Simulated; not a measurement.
# LaReN3 (Pm-3m): one cell, many starting occupations, part 2 of 3

Task: map the metastable states of LaReN3 (Pm-3m) by varying the start. Cell and atoms stay fixed.

DFT LDA+U (U_eff = 6 eV on Re d), plane waves, PAW, no spin–orbit coupling unless a run says so. Earlier steps stand in the parts before.

## (4) Random orbitals: single harmonics, first filling

input.yaml reads:

```yaml
crystal:
  lattice:
    - [3.95489326, 0.0, 0.0]
    - [0.0, 3.95489326, 0.0]
    - [0.0, 0.0, 3.95489326]
  atoms:
    - { symbol: La, position: [0.0, 0.0, 0.0] }
    - { symbol: "N", position: [0.0, 0.5, 0.5] }
    - { symbol: "N", position: [0.5, 0.0, 0.5] }
    - { symbol: "N", position: [0.5, 0.5, 0.0] }
    - { symbol: Re, position: [0.5, 0.5, 0.5], spin: 1.0 }
basis:
  ecutwfc: 420
  ecutrho_ratio: 4
kpoints:
  mp_grid: { grid: [5, 5, 5] }
hamiltonian:
  xc: lda
  hubbard:
    sites:
      - { site: 4, l: d, u_eff: 6.0, starting_ns: [{ spin: up, occupation_matrix: s4up }, { spin: down, occupation_matrix: s4down }] }
    occupation_matrices:
      s4up:
        matrix:
          - [0.02, 0.0, 0.0, 0.0, 0.0]
          - [0.0, 0.02, 0.0, 0.0, 0.0]
          - [0.0, 0.0, 0.02, 0.0, 0.0]
          - [0.0, 0.0, 0.0, 0.97, 0.0]
          - [0.0, 0.0, 0.0, 0.0, 0.02]
      s4down:
        matrix:
          - [0.02, 0.0, 0.0, 0.0, 0.0]
          - [0.0, 0.02, 0.0, 0.0, 0.0]
          - [0.0, 0.0, 0.02, 0.0, 0.0]
          - [0.0, 0.0, 0.0, 0.02, 0.0]
          - [0.0, 0.0, 0.0, 0.0, 0.02]
    ns_hold: { iters: 12 }
scf:
  occupations: { method: gaussian, width: 0.05 }
  lower_state_search: "off"
  max_iter: 150
output:
  forces: true
  stress: true
  eigenvalues: true
  populations: true
  hubbard: { sites: [{ site: 4, l: d }] }
  write_density: true
  write_potential: true
  elf: true
  volumetric_format: npy
magnetization:
  spin_polarized: true
```

The typed matrices put 0.97 on the chosen orbitals and 0.02 on the others, and are held for 12 cycles.

Run with:

```bash
$ dft run input.yaml --threads 4 --pin off --max-ram 6144MiB --backend cpu --events-out ev --progress --plain --runs-dir out
```

The program printed:

```text
Warning: crystal.symmetry: narrowed to the stabiliser of the occupation matrices — unitary ops 48 → 16; lowered by the specified shell (site 4, l: d); largest admitted image defect 8.9e-16, smallest excluded 7.1e-1 — at a splitting's scale: the group the occupation matrices' own texture admits
Warning: RAYON_NUM_THREADS=4 ignored (pool sized by the plan → 4); use --threads N
La: projections on atomic orbitals take those of the free atom [Kr 4d10] 4f0 5s2 5p6 5d1 6s2, of charge +0.00 (hamiltonian.pseudopotentials.projection_atoms); the dataset's partial waves leave at most 1.9e-5 of an orbital's norm unspanned inside its sphere
N: projections on atomic orbitals take those of the free atom [He] 2s2 2p3, of charge +0.00 (hamiltonian.pseudopotentials.projection_atoms); the dataset's partial waves leave at most 9.3e-9 of an orbital's norm unspanned inside its sphere
Re: projections on atomic orbitals take those of the free atom [Kr 4d10 4f14] 5s2 5p6 5d5 6s2, of charge +0.00 (hamiltonian.pseudopotentials.projection_atoms); the dataset's partial waves leave at most 7.1e-5 of an orbital's norm unspanned inside its sphere
Engine: dft, aarch64-unknown-linux-gnu
Pseudopotentials: kind: paw
Pseudopotential: La, paw, valence charge 11, recommended cutoff 420 eV (normal), La.paw
Pseudopotential: N, paw, valence charge 5, recommended cutoff 420 eV (normal), N.paw
Pseudopotential: Re, paw, valence charge 15, recommended cutoff 420 eV (normal), Re.paw
Functional definition: SPW92
  exchange = slater_x
  correlation = pw_c
Crystal: 5 atoms, lattice volume = 61.859 Å³
Basis set: ecut = 420 eV, 1213 PW (Γ)
Bands: 26, of which v1, the nominal top of the filled ones, is band 21 counted from 1 (20 counted from 0)
Symmetry: 16 space group operations
k-points: 18 of 125
Non-local potential: La, projectors of the file, l = 0: 3, l = 1: 2, l = 2: 2, l = 3: 3
Non-local potential: N, projectors of the file, l = 0: 2, l = 1: 2, l = 2: 1
Non-local potential: Re, projectors of the file, l = 0: 3, l = 1: 2, l = 2: 2, l = 3: 1
PAW form: soft (Blöchl's): semilocal exchange-correlation on the pseudo side does not see the compensation charge
PAW frozen core: La, regenerated for the run's functional, and the local potential with it (the file was generated under x = pbe(κ = 0.804, μ = 0.2195149727645171), c = pbe(β = 0.06672455060314922))
PAW frozen core: N, regenerated for the run's functional, and the local potential with it (the file was generated under x = pbe(κ = 0.804, μ = 0.2195149727645171), c = pbe(β = 0.06672455060314922))
PAW frozen core: Re, regenerated for the run's functional, and the local potential with it (the file was generated under x = pbe(κ = 0.804, μ = 0.2195149727645171), c = pbe(β = 0.06672455060314922))
PAW one-centre angular grid: La, 590 points (default); XC on 64 Gauss nodes
PAW one-centre angular grid: N, 110 points (default); XC on 64 Gauss nodes
PAW one-centre angular grid: Re, 590 points (default); XC on 64 Gauss nodes
Initial density: superposition of atomic densities (chi_scale 0.1, normalization cell, long waves kept (reshape's long-wave potential 0.00 eV rms))
Starting moments: Σ|m| = 1 μB on 1 of 5 sites
Initial wavefunctions: pseudopotential atomic-orbital guess
Functional: x = slater, c = lda
SCF iter   1: F=—  HF=-17802.182628 eV  |F-HF|=—  |Δ(HF+E_count)|=         —  Δρ=1.03e-1 (↑1.03e-1 ↓7.34e-2)  dr2=3.18e1  dr2_m=3.79e-1  M=0.294 μB ∫|m|=0.617 μB  β_m=0.30  ethr=3.10e-3  ⟨swp⟩=4.2  Hψ=3373  notcnv=0
preconditioner: auto → Kerker (q_TF=auto, 2.548 Å⁻¹)  [metal: Δε(μ)=0.006 eV  Ē_g=9.839 eV  σ=0.050 eV  W_gap=0.07  n_scr=18 (ndim 8)  ℏωp=26.3 eV  f_vac=0.000  D(μ)=20.76/eV (n_scr^D=484)]
spin=Collinear: Kerker preconditioning applied to the charge; magnetization (m = ρ↑ − ρ↓) channel mixes plain (no charge-response kernel on spin).
SCF iter   2: F=—  HF=-17797.443594 eV  |F-HF|=—  |Δ(HF+E_count)|=    4.74e0  Δρ=4.54e-2 (↑4.54e-2 ↓3.58e-2)  dr2=5.86e0  dr2_m=1.09e-1  M=0.341 μB ∫|m|=0.635 μB  β_m=0.30  ethr=3.10e-3  ⟨swp⟩=4.1  Hψ=2313  notcnv=0  defer=2
SCF iter   3: F=—  HF=-17796.285198 eV  |F-HF|=—  |Δ(HF+E_count)|=    1.16e0  Δρ=1.89e-2 (↑1.89e-2 ↓1.68e-2)  dr2=4.93e-1  dr2_m=4.48e-2  M=0.375 μB ∫|m|=0.658 μB  β_m=0.30  ethr=3.10e-3  ⟨swp⟩=4.5  Hψ=2600  notcnv=0  defer=32
SCF iter   4: F=—  HF=-17796.210629 eV  |F-HF|=—  |Δ(HF+E_count)|=   7.46e-2  Δρ=1.19e-2 (↑1.15e-2 ↓1.19e-2)  dr2=1.38e-1  dr2_m=2.13e-2  M=0.390 μB ∫|m|=0.674 μB  β_m=0.30  ethr=1.20e-3  ⟨swp⟩=3.6  Hψ=1615  notcnv=0  defer=34
SCF iter   5: F=—  HF=-17796.185908 eV  |F-HF|=—  |Δ(HF+E_count)|=   2.47e-2  Δρ=5.63e-3 (↑4.53e-3 ↓5.63e-3)  dr2=1.21e-2  dr2_m=1.09e-2  M=0.397 μB ∫|m|=0.688 μB  β_m=1.00  ethr=3.37e-4  ⟨swp⟩=3.9  Hψ=1721  notcnv=0  defer=36
SCF iter   6: F=—  HF=-17796.188270 eV  |F-HF|=—  |Δ(HF+E_count)|=   2.36e-3  Δρ=1.86e-3 (↑1.70e-3 ↓1.86e-3)  dr2=9.59e-3  dr2_m=1.24e-4  M=0.385 μB ∫|m|=0.694 μB  β_m=0.30  ethr=2.95e-5  ⟨swp⟩=2.1  Hψ=1623  notcnv=0  defer=35
SCF iter   7: F=—  HF=-17796.186490 eV  |F-HF|=—  |Δ(HF+E_count)|=   1.78e-3  Δρ=6.52e-4 (↑6.52e-4 ↓6.33e-4)  dr2=5.42e-4  dr2_m=1.13e-4  M=0.377 μB ∫|m|=0.691 μB  β_m=0.30  ethr=2.34e-5  ⟨swp⟩=2.8  Hψ=1517  notcnv=0  defer=35
Mixer restart at iter 7: flushing history
spin-set hold released at iteration 7 (site moments contracting): the magnetisation degrees of freedom join the quasi-Newton model from the next iteration; the mixer history was flushed
SCF iter   8: F=—  HF=-17796.186561 eV  |F-HF|=—  |Δ(HF+E_count)|=   7.10e-5  Δρ=4.99e-4 (↑4.99e-4 ↓4.96e-4)  dr2=2.53e-4  dr2_m=8.04e-5  M=0.374 μB ∫|m|=0.690 μB  β_m=0.65  ethr=1.32e-6  ⟨swp⟩=1.8  Hψ=1058  notcnv=0  defer=35
SCF iter   9: F=—  HF=-17796.186686 eV  |F-HF|=—  |Δ(HF+E_count)|=   1.26e-4  Δρ=2.02e-4 (↑1.78e-4 ↓2.02e-4)  dr2=1.51e-5  dr2_m=1.62e-5  M=0.361 μB ∫|m|=0.685 μB  β_m=0.82  ethr=6.16e-7  ⟨swp⟩=2.1  Hψ=1638  notcnv=0  defer=35
[... 16 lines left out ...]
SCF iter  25: F=—  HF=-17802.511751 eV  |F-HF|=—  |Δ(HF+E_count)|=   1.93e-2  Δρ=2.59e-3 (↑1.13e-3 ↓2.59e-3)  dr2=3.03e-3  dr2_m=1.66e-3  M=0.760 μB ∫|m|=0.760 μB  β_m=0.92  ethr=3.11e-10  ⟨swp⟩=5.4  Hψ=3799  notcnv=0  defer=32
SCF iter  26: F=—  HF=-17802.515761 eV  |F-HF|=—  |Δ(HF+E_count)|=   4.01e-3  Δρ=1.24e-3 (↑1.17e-3 ↓1.24e-3)  dr2=1.68e-3  dr2_m=4.53e-4  M=0.760 μB ∫|m|=0.760 μB  β_m=0.94  ethr=3.11e-10  ⟨swp⟩=5.4  Hψ=3721  notcnv=0  defer=34
SCF iter  27: F=—  HF=-17802.516980 eV  |F-HF|=—  |Δ(HF+E_count)|=   1.22e-3  Δρ=5.59e-4 (↑5.59e-4 ↓4.80e-4)  dr2=2.61e-4  dr2_m=9.64e-5  M=0.760 μB ∫|m|=0.760 μB  β_m=0.97  ethr=3.11e-10  ⟨swp⟩=5.0  Hψ=3372  notcnv=0  defer=34
SCF iter  28: F=—  HF=-17802.517232 eV  |F-HF|=—  |Δ(HF+E_count)|=   2.52e-4  Δρ=1.51e-4 (↑1.51e-4 ↓1.36e-4)  dr2=4.55e-6  dr2_m=1.03e-5  M=0.760 μB ∫|m|=0.760 μB  β_m=0.98  ethr=3.11e-10  ⟨swp⟩=4.0  Hψ=2867  notcnv=0  defer=34
SCF iter  29: F=—  HF=-17802.517270 eV  |F-HF|=—  |Δ(HF+E_count)|=   3.85e-5  Δρ=3.04e-5 (↑2.73e-5 ↓3.04e-5)  dr2=1.06e-6  dr2_m=3.17e-7  M=0.760 μB ∫|m|=0.760 μB  β_m=0.99  ethr=3.11e-10  ⟨swp⟩=3.7  Hψ=2442  notcnv=0  defer=34
iter 30 did not close the SCF: its close was put off for a magnetic moment that had not settled (scf_convergence_deferred on its scf_iter line)
SCF iter  30: F=-17802.517271 eV  HF=-17802.517271 eV  |F-HF|=8.56e-9  |Δ(HF+E_count)|=   6.85e-7  Δρ=8.07e-6 (↑8.07e-6 ↓6.61e-6)  dr2=5.93e-8  dr2_m=1.92e-8  M=0.760 μB ∫|m|=0.760 μB  β_m=1.00  ethr=2.44e-10  ⟨swp⟩=12.8  Hψ=8239  notcnv=0
iter 31 did not close the SCF: its close was put off for a magnetic moment that had not settled (scf_convergence_deferred on its scf_iter line)
SCF iter  31: F=-17802.517271 eV  HF=-17802.517271 eV  |F-HF|=2.74e-9  |Δ(HF+E_count)|=   2.61e-8  Δρ=2.20e-6 (↑1.80e-6 ↓2.20e-6)  dr2=1.85e-9  dr2_m=1.86e-9  M=0.760 μB ∫|m|=0.760 μB  β_m=1.00  ethr=1.45e-10  ⟨swp⟩=6.4  Hψ=5759  notcnv=0
SCF iter  32: F=-17802.517271 eV  HF=-17802.517271 eV  |F-HF|=1.38e-10  |Δ(HF+E_count)|=   5.77e-9  Δρ=5.18e-7 (↑2.98e-7 ↓5.18e-7)  dr2=1.34e-10  dr2_m=6.75e-11  M=0.760 μB ∫|m|=0.760 μB  ethr=4.51e-12  ⟨swp⟩=4.8  Hψ=5144  notcnv=0
WARN: hamiltonian.hubbard: on 1 of 2 specified blocks the occupation matrix of this SCF's result fails the test of the specified filling. At site 4 ↑ (sites count from 0 in the list of atoms of the cell that this SCF solves) the least filled combination of the orbitals specified full has occupation 0.470, and the fullest combination of the orbitals specified empty has occupation 0.650; the filling counts as kept where the first is at least 0.75 and exceeds the second by more than 0.25. The state of this SCF's result may not hold the specified filling, though these bounds can also misjudge a state that does. This warning does not say which state is lower in energy, or whether the specified filling is a self-consistent state at all; see hamiltonian.hubbard.sites[].starting_ns, Limitations, and scf.initial_density.shell_occupations in the input reference
SCF 1 converged in 32 iterations: F = -17802.517271 eV  dr2 = 1.34e-10
SCF converged after 32 iterations
Magnetization: 0.7600 μB (20.8800 up, 20.1200 down)
Absolute magnetization: 0.7603 μB (∫|ρ↑−ρ↓|, with the PAW one-centre terms)
Spin contamination: 0.0339 ħ² per cell (⟨S²⟩ above its minimum at these occupations)
Per-site moments (μB) at R_I (Å): [(0.01700540317427598, 1.1535693852436757), (0.018558663099782716, 0.8156967348749999), (0.018558663099782536, 0.8156967348749999), (0.01855207798895015, 0.8156967348749999), (0.36093466195005736, 0.8156967348749999)]
Free energy (F): -17802.517271 eV
Harris-Foulkes:  -17802.517271 eV  (|F-HF|=1.38e-10)
Internal energy: -17802.516650 eV  (E = F + TS)
E sigma→0 (E₀):  -17802.516961 eV
Entropy (-TS):   -0.000621 eV (-0.124 meV/atom)
Fermi energy:    15.255715 eV
--- Per-component energies (eV) ---
  E_band       = -111.634042
  E_kinetic    = 1121.937581
  E_local      = -1958.328944  (includes V_loc(G=0)·N_el)
  E_nonlocal   = 292.395508
  E_hartree    = 693.981252
  E_xc         = -717.567863
  E_vxc        = -679.881103  (∫ρ·V_xc dr)
  E_hubbard    = 7.247763  (on-site DFT+U / exact-exchange correction)
  E_vhub       = -0.871730  (the Hubbard potential's part of the band-sum identity)
  E_paw        = -13999.104156  (= ΣΔE_a)
  E_vpaw       = -274.848311  (= ΣTr[D̂ρ^β])
  E_aug_tail   = 0.000200  (compensation charges beyond the density's cutoff)
  E_ewald      = -3243.959914
  E_core_change = 0.881925  (= ΣΔE_core)
  E_smearing   = -0.000621  (= −TS)
  E_closure    = 0.000000  (closes the sum)
  Σ components = -17802.517271   (vs F -17802.517271, Δ=0.00e0)
--- Specified on-site occupations, and those of the state reported ---
  electrons in the specified blocks: 1.1500 specified, 5.1224 found
  site 4 (l=d) ↑: largest change of an orbital's occupation 0.6298; electrons 1.0500 specified, 2.8889 found; spectral distance 1.1403
  site 4 (l=d) ↓: largest change of an orbital's occupation 0.4410; electrons 0.1000 specified, 2.2335 found; spectral distance 0.9545
--- Forces (eV/Å), atoms counted from 1 ---
  atom   1  La    -0.00000000     0.00000000     0.00000000
  atom   2  N      0.00000000     0.00000000     0.00000000
  atom   3  N     -0.00000000     0.00000000     0.00000000
  atom   4  N      0.00000000     0.00000000     0.00000000
  atom   5  Re     0.00000000     0.00000000     0.00000000
  max |Σ_I F_I| component: 1.62e-29 eV/Å
--- Stress (GPa, compression-positive) ---
       -9.677313       0.000000       0.000000
        0.000000      -9.677313       0.000000
        0.000000       0.000000      -9.677222
  P = ⅓ Tr σ = -9.6773 GPa (-96.773 kbar)
--- Band table (eV; the first three rows and the last of 36) ---
  k-point 0 ↑: bands = ["-66.2961", "-28.1991", "-28.1991", "-28.1991", "-16.7158", "-0.5730", "-0.3205", "-0.3205", "-0.3205", "1.0040", "1.0040", "11.5699", "11.5699", "11.5699", "11.9946", "11.9946", "11.9946", "13.2020", "13.2020", "13.2020", "14.7694", "14.7694", "14.7694", "16.6701", "16.6701", "18.1152"]
  k-point 1 ↑: bands = ["-66.2961", "-28.2048", "-28.1985", "-28.1985", "-16.6965", "-1.4778", "-0.2974", "-0.2974", "0.5174", "1.0394", "1.5339", "10.3529", "10.8822", "10.8822", "11.5096", "11.5096", "12.0419", "12.5477", "13.3949", "14.0267", "14.0267", "15.1970", "15.1970", "17.3405", "17.3465", "18.1557"]
  k-point 2 ↑: bands = ["-66.2960", "-28.2139", "-28.1976", "-28.1976", "-16.6651", "-2.1470", "-0.2594", "-0.2594", "1.0980", "1.5648", "2.0814", "8.3586", "10.1929", "10.1929", "11.0775", "11.0775", "11.8032", "12.1212", "12.3403", "14.1047", "14.1047", "16.5526", "16.5526", "17.7891", "17.8052", "18.2553"]
  k-point 17 ↓: bands = ["-66.0094", "-27.8585", "-27.8585", "-27.8585", "-16.5762", "-0.9564", "-0.8166", "-0.8166", "1.9689", "1.9727", "1.9727", "8.3185", "8.6664", "8.6664", "9.6604", "9.9812", "9.9812", "14.5700", "14.5700", "14.7989", "17.6707", "17.6707", "17.8145", "18.2039", "18.4192", "18.4192"]
Occupation matrices written to <dir>
--- Löwdin populations: 5 sites ---
  site symbol       q [e]    m [muB]
     0     La     10.3247     0.0452
     1      N      5.6328     0.0156
     2      N      5.6328     0.0156
     3      N      5.6328     0.0156
     4     Re     13.6232     0.6584
  spilling = 0.003751 (of n_electrons = 41.000000)
--- Occupation matrices: 1 shell (run DFT+U table (all-electron-ortho-atomic); ε = 1.04e-3) ---
  Re4 d_5D: site group Oh (m-3m)
  Re4 d_5D up     Tr n = 2.8889  λ = 0.470 0.470 0.650 0.650 0.650  [2× z2 0.50 (Eg 1.00) Eg(1.00) | 3× xz 0.33 (T2g 1.00) T2g(1.00)]
  Re4 d_5D dn     Tr n = 2.2335  λ = 0.437 0.437 0.437 0.461 0.461  [3× xz 0.33 (T2g 1.00) T2g(1.00) | 2× z2 0.50 (Eg 1.00) Eg(1.00)]
  specified occupation → Re4 d_5D up: matrix, ‖Δ‖_F = 1.2817, Tr Δ = -1.8389, displaced = 1.4198, d_λ = 1.1403; orbital distance = 1.1547
  specified occupation → Re4 d_5D dn: matrix, ‖Δ‖_F = 0.9545, Tr Δ = -2.1335, displaced = 1.0668, d_λ = 0.9545; orbital distance = 0.0000
  Tr n, λ and their labels are of the run-group-symmetrised matrices; stabiliser: 48 of 96 elements of G0×{1,Θ} (closed), max defect 1.4e-5 at τ = 2.2e-4
```

It took 4.7 s on 4 threads of Arm Neoverse V2, shared host; peak memory 0.44 GiB.

Result: no gap, pressure -9.7 GPa, moments in spheres Re 0.36 μB, largest force component 0.00 eV/Å, 16 symmetry operations imposed. The program reports that the typed filling wasn't kept.

The shells' filling, with natural orbitals sorted by occupation:

```
         shell  channel  electrons  over 0.8  0.2 to 0.8  under 0.2
Re 5d (atom 5)       up       2.89         0           5          0
Re 5d (atom 5)     down       2.23         0           5          0
```

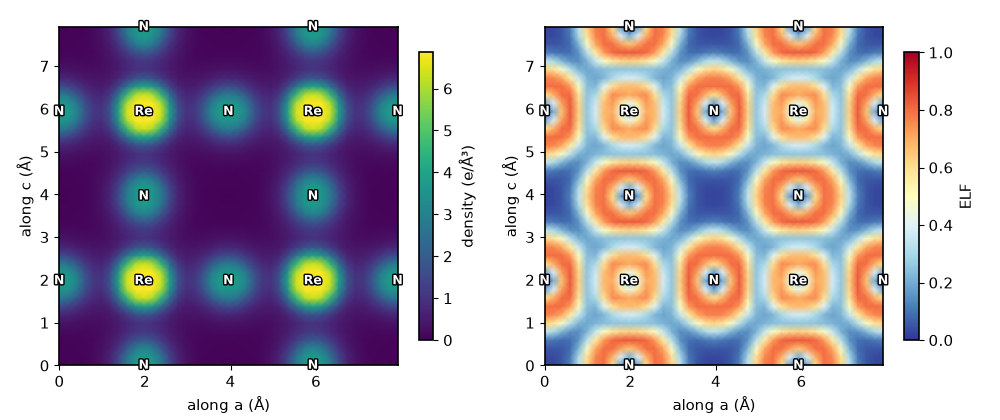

Density (left) and ELF (right) in a lattice plane of the grid's cell (edges 3.95 and 3.95 Å, at 0.500 of the third edge), which holds N and Re. Only atoms in the plane are labelled. Both are smooth fields of the valence electrons: close to the nuclei they are not physical.

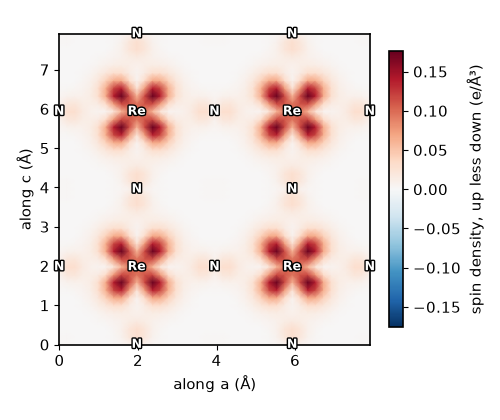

Spin density in a lattice plane of the grid's cell (edges 3.95 and 3.95 Å, at 0.500 of the third edge), which holds N and Re.

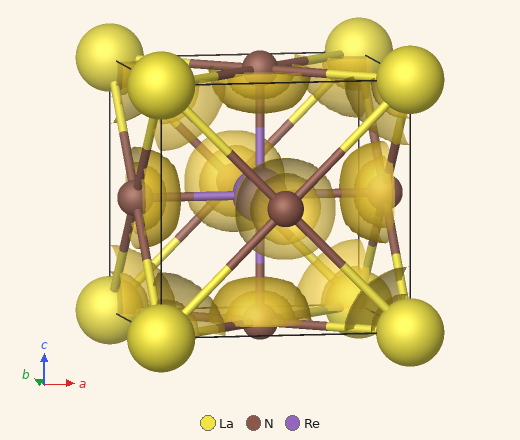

Surface of ELF = 0.77, drawn in one cell.

Maxima of ELF outside the ion cores: 0.83 in the shell around N, 0.6 Å from N.

[end of part 2 of 3]
